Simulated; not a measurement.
# Relaxation around a Li interstitial in Al₂O₃

A Li interstitial in Al₂O₃, a crystal with space group R3̄c: neutral, in a supercell of 81 atoms whose total spin moment was set to 1 μB. The atoms were relaxed with PBEsol.

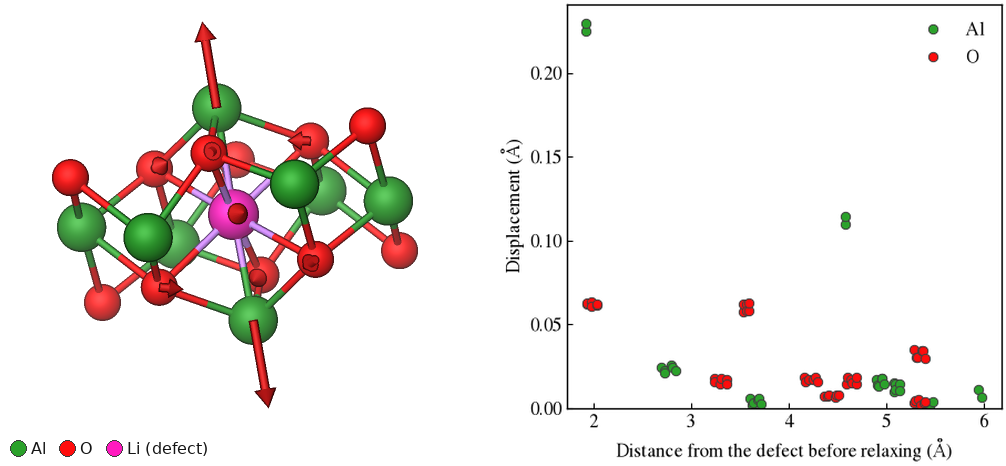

Left: the surroundings of the defect before relaxing, with arrows 7 times as long as the displacements. Right: how far each other atom moves.

The nearest neighbours of the Li atom are two Al and six O. Some of them move toward it and others away: Al from 1.93 Å to 2.15 Å; O from 1.93–2.04 Å to 1.94 Å. The largest displacement of another atom is 0.23 Å; beyond 4.8 Å, half the shortest distance between a defect and its periodic image, no atom moves by more than 0.04 Å.

Run time: 93 s on 4 threads of Arm Neoverse V1, shared host (relaxation of atoms, PBEsol, spin-polarised, LiAl32O48, 81 atoms, k-mesh 1×1×1, cutoff 420 eV).
